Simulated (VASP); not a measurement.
# Counting the atoms in a cell of AlNi₃

AlNi₃ in the cubic space group Pm3̄m, with a = 3.482 Å. Cell and atoms were relaxed with PBEsol with D3(BJ) dispersion in VASP.

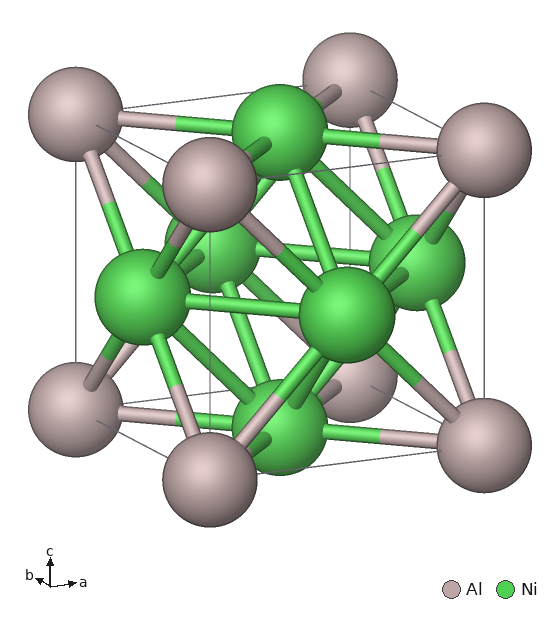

An atom on a face belongs half to this cell, one on an edge a quarter and one at a corner an eighth, since the neighbouring cells share it. That gives:

```
element        place  drawn  share of each  atoms
     Al  at a corner      8            1/8      1
     Ni    on a face      6            1/2      3
```

So the cell holds 1 Al and 3 Ni, which is one formula unit of AlNi₃.

Its volume is 42.23 Å³ and the atoms in it weigh 203.06 u, so the density is 203.06 × 1.6605 / 42.23 = 7.98 g/cm³.

Run time: 27 s on 8 MPI ranks of Intel Xeon Platinum 8488C (Sapphire Rapids), shared host (VASP, cell relaxation, PBEsol+D3(BJ), spin-polarised, AlNi3, 4 atoms, k-mesh 10×10×10, cutoff 450 eV).
